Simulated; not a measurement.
**CF₂: single-point calculation**

System: CF₂.
Method: RKS PBE0-D4/def2-TZVPP.

The geometry comes from this level: PBE0-D4/def2-TZVP.

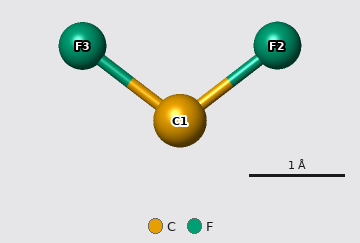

Fig. 1: The structure (ball-and-stick view, seen on its broad side; atoms are numbered from 1 in the order of the input). Bond lengths as drawn: C–F 1.30 Å.

The input:
```yaml
crystal:
  periodic: [false, false, false]
  atoms:
    - {symbol: C, position_ang: [-0.520400, 0.034555, -1.398141]}
    - {symbol: F, position_ang: [0.238646, 0.975385, -1.865404]}
    - {symbol: F, position_ang: [0.005614, -1.064052, -1.840877]}
basis:
  gaussian: {orbitals: def2-TZVPP}
hamiltonian: {xc: pbe0, dispersion: d4}
output: {orbitals: {seedname: orbitals}}
```

Command:
```bash
dft run in.yaml --threads 4 --pin off --events-out ev --progress --plain --max-ram 9574MiB
```

The program's output:
```
Functional definition: PBE0
  name "PBE0"
  cite "Adamo & Barone, J. Chem. Phys. 110, 6158 (1999) doi:10.1063/1.478522"
  cite "Perdew, Burke & Ernzerhof, Phys. Rev. Lett. 77, 3865 (1996) doi:10.1103/PhysRevLett.77.3865"
  parent pbe
  parameter a = 0.25
  parameter kappa = 0.804
  parameter beta = 0.06672455060314922
  exchange = (1 - a)*pbe_x(kappa = kappa, mu = beta*pi^2/3) + a*exact_x
  correlation = pbe_c(beta = beta)
492 factors; their error is unknown
mean field evaluation 1: about -6463.7282 eV, gradient 2.6e1 eV
mean field evaluation 2: about -6463.0205 eV, gradient 3.5e1 eV
mean field evaluation 4: about -6464.5630 eV, gradient 5.3e-1 eV
mean field evaluation 8: about -6464.5878 eV, gradient 2.9e-1 eV
mean field evaluation 16: about -6464.5879 eV, gradient 2.9e-6 eV
mean field -6464.58786123 eV, -237.5692220452 hartree, gradient 1.5e-6 eV, S^2 0.000000; 0 other end points of the search recorded, 0 dependent functions left out
reference -6464.58787607 eV, -237.5692225907 hartree; 12, 12 occupied and 81, 81 virtual orbitals, 492 factors
Total energy: -6464.60480456 eV, -237.5698447012 hartree
```

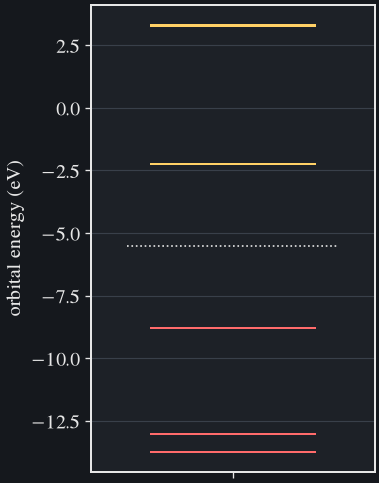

Fig. 2: Orbital energies near the frontier; the dotted line parts filled from empty levels, and levels within 0.02 eV of each other stand side by side. Highest filled −8.77 eV, lowest empty −2.24 eV, 6.53 eV apart.

Results in brief:

- outcome: converged
- total energy: −6464.6048 eV
- mean-field energy: −6464.5879 eV
- dispersion energy: −0.0169 eV
- SCF solution under orbital rotations: stable
- HOMO: −8.77 eV
- LUMO: −2.24 eV
- hardware: 4 threads of Arm Neoverse V1, 23 GiB of memory available, shared host
- peak memory: 0.39 GiB

The PBE0-D4/def2-TZVPP run behind this (3 atoms in its input) needed 0.35 s (wall time) on 4 threads of Arm Neoverse V1. The machine was shared with other jobs. The program was a development build.
